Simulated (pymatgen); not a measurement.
# X-ray powder lines of NiSi₃P₄

NiSi₃P₄, tetragonal, space group I4̄2m (No. 121), with a = 5.160 Å and c = 10.350 Å. This is a computed pattern, not a measured one: kinematic X-ray intensities for X-rays of 0.605 Å from 0° to 20°, with the atoms at rest and neutral spherical atoms. Lines under 0.5 % of the strongest are left out.

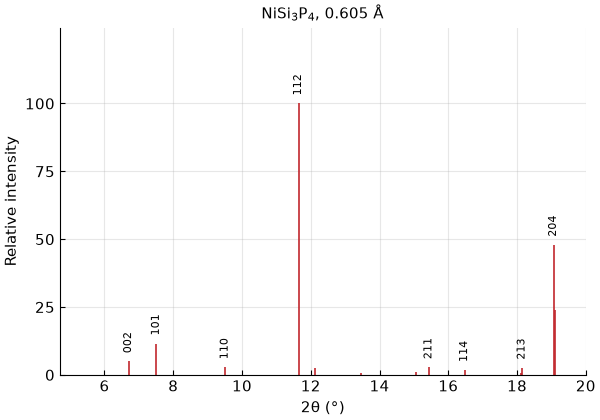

The strongest line is (112) at 2θ = 11.64°, which by Bragg's law belongs to a spacing of 2.982 Å. The next strongest, (204) at 19.06°, reaches 48 % of it. No line with an odd h + k + l appears, since the cell is body-centred. (204) and (220) lie only 0.03° apart near 19.1°, so a laboratory diffractometer would show them as one peak. The first line, (002) at 6.70°, comes from the widest-spaced planes that reflect noticeably, 5.175 Å apart.

The nine strongest lines:

| 2θ (°) | d (Å) | hkl | planes | relative intensity |
| --- | --- | --- | --- | --- |
| 6.70 | 5.175 | 002 | 2 | 5 |
| 7.51 | 4.618 | 101 | 8 | 12 |
| 9.51 | 3.648 | 110 | 4 | 3 |
| 11.64 | 2.982 | 112 | 8 | 100 |
| 12.11 | 2.868 | 103 | 8 | 3 |
| 15.44 | 2.252 | 211 | 16 | 3 |
| 18.15 | 1.918 | 213 | 16 | 3 |
| 19.06 | 1.827 | 204 | 8 | 48 |
| 19.09 | 1.824 | 220 | 4 | 24 |

Measured cost: 1.6 s on 1 thread of Arm Neoverse V1, shared host (pymatgen, X-ray powder pattern, Si3NiP4).
